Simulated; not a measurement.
# CaC₂: infrared lines

CaC₂ (space group Immm, No. 71), with a = 3.731 Å, b = 4.846 Å and c = 5.261 Å. Zone-centre modes computed with PBEsol by linear response. Each line is drawn with a width of 10 cm⁻¹, chosen for the plot; the lines are those of transverse modes, and the longitudinal ones of polar modes lie higher.

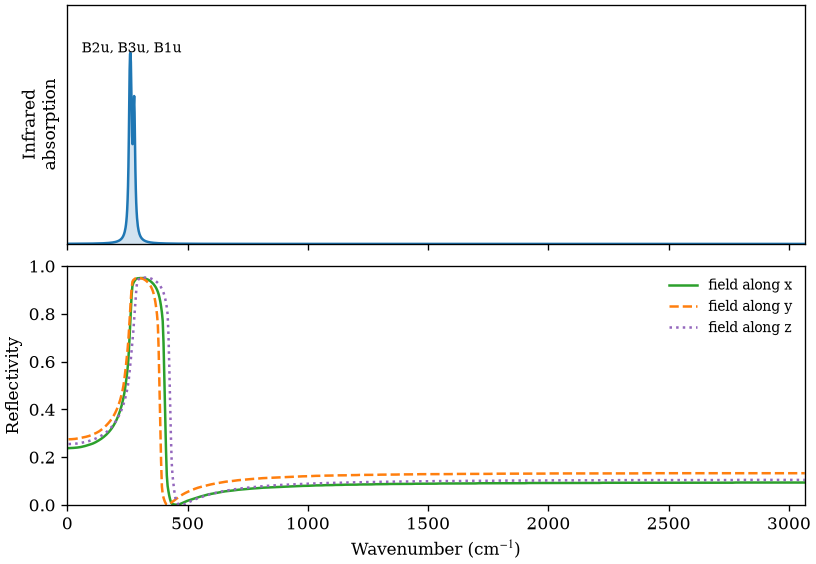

Of the 9 modes at the zone centre three are acoustic. The other 6 lie at six frequencies. The strongest infrared line is the B1u one at 277.8 cm⁻¹. With the field along x more than 80 % of the light is reflected from about 265 to 395 cm⁻¹: the reststrahlen band. The reflectivity treats each mode as an oscillator whose damping is assumed to be 2 % of its frequency.

The structure is taken as given: this run doesn't tell whether it is the form that the compound takes at room conditions.

Cost of the run (DFPT phonons, PBEsol, CaC2, 3 atoms, k-mesh 8×8×8, cutoff 420 eV): 48 s of wall time on 4 threads of Arm Neoverse V1, shared host.
